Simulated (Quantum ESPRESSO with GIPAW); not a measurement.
# AlN: how strain moves the NMR lines

AlN, hexagonal, space group P6₃/mmc (No. 194). The magnetic shielding tensors come from a GIPAW calculation (PBEsol, Quantum ESPRESSO), with the atoms kept at their places relative to the cell. The cell was strained equally along all axes, from −1.5 to 1.5 %. Lines are parabolas through the points.

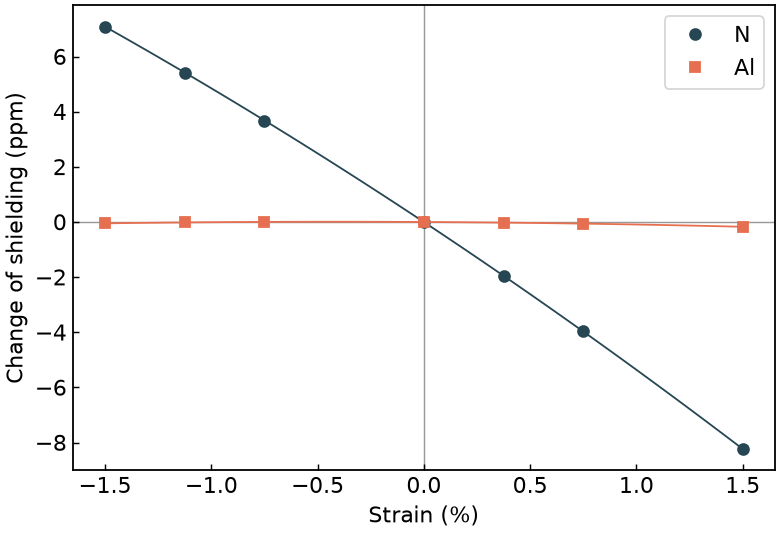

| strain (%) | mean bond at N (Å) | N (ppm) | Al (ppm) |
| --- | --- | --- | --- |
| −1.5 | 1.955 | 97.9 | 503.9 |
| −1.1 | 1.963 | 96.2 | 503.9 |
| −0.8 | 1.970 | 94.4 | 503.9 |
| 0.0 | 1.985 | 90.8 | 503.9 |
| 0.4 | 1.992 | 88.8 | 503.9 |
| 0.8 | 2.000 | 86.8 | 503.8 |
| 1.5 | 2.015 | 82.5 | 503.7 |

N moves more, by −5.1 ppm for 1 % of strain near zero. Its mean bond grows from 1.955 to 2.015 Å over the series, so a bond longer by 0.01 Å goes with −2.56 ppm of shielding. The shift changes the opposite way, as it counts down from a reference: δ = σ(reference) − σ. Zero strain is the given cell, which needn't be this functional's own rest cell. AlN normally takes another structure (P6₃mc).

Measured cost of this study's runs, whether or not they are used above (PBEsol, AlN, 4 atoms, k-mesh 8×8×6, cutoff 55 Ry), all on 4 MPI ranks of Arm Neoverse V1, shared host:

| program | run | runs | wall time |
| --- | --- | --- | --- |
| Quantum ESPRESSO's pw.x | SCF | 7 | 9.2 to 11 s each |
| Quantum ESPRESSO's gipaw.x | NMR shieldings | 7 | 61 to 64 s each |

Each time is that of one step. Some steps read the files of earlier runs, which need not all be listed here.

[This study's Quantum ESPRESSO runs used a patched development version (8.0dev).]
